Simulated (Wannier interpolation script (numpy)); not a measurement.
# How Nb turns charge current into spin current

Nb in the cubic space group Im3̄m; a = 3.328 Å. Bands with spin–orbit coupling from PBE in the unnamed code were turned into Wannier functions on 6 × 6 × 6 k-points and interpolated to 108 × 108 × 108 for the sum, with Fermi occupations at 100 K. σ^z_xy is the flow along x of spin along z, driven by a field along y. Values are in (ħ/e) S/cm and double in the other common unit, ħ/2e. In this cubic crystal one number holds for every such set of perpendicular axes, up to the sign.

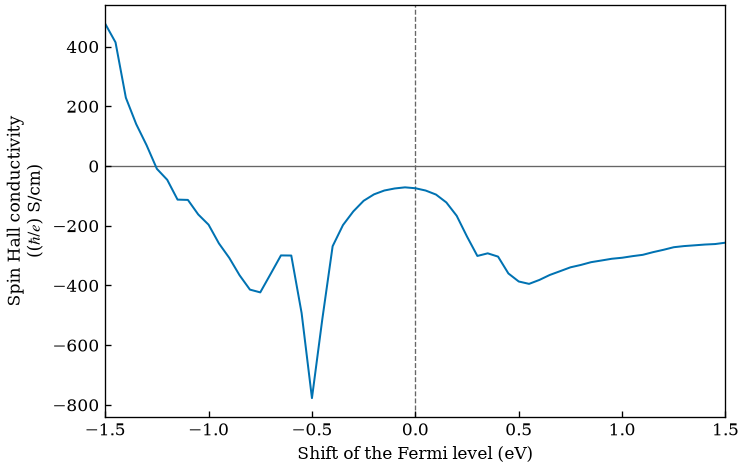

At the Fermi level the spin Hall conductivity is −74 (ħ/e) S/cm. It is sensitive to the filling: within 0.1 eV to either side it ranges from −96 to −71 (ħ/e) S/cm. The sign changes at about −1.25 eV. The curve lies farthest from zero at −0.50 eV, with −777 (ħ/e) S/cm. Other potentials or Wannier functions can move such values by a tenth or more. Small kinks in the curve can come from the finite mesh. The shift moves the filling alone; the bands stay those of the pure crystal. This is the intrinsic part alone; skew scattering and side jump are left out.

Values given without a source come from calculations.

The run (Wannier interpolation script, sums over meshes up to 108×108×108, PBE, spin-orbit, Nb, 1 atom, k-mesh 6×6×6, cutoff 420 eV) took 34 s on 2 threads of Arm Neoverse V2, shared host. The earlier runs whose files it reads are not counted.
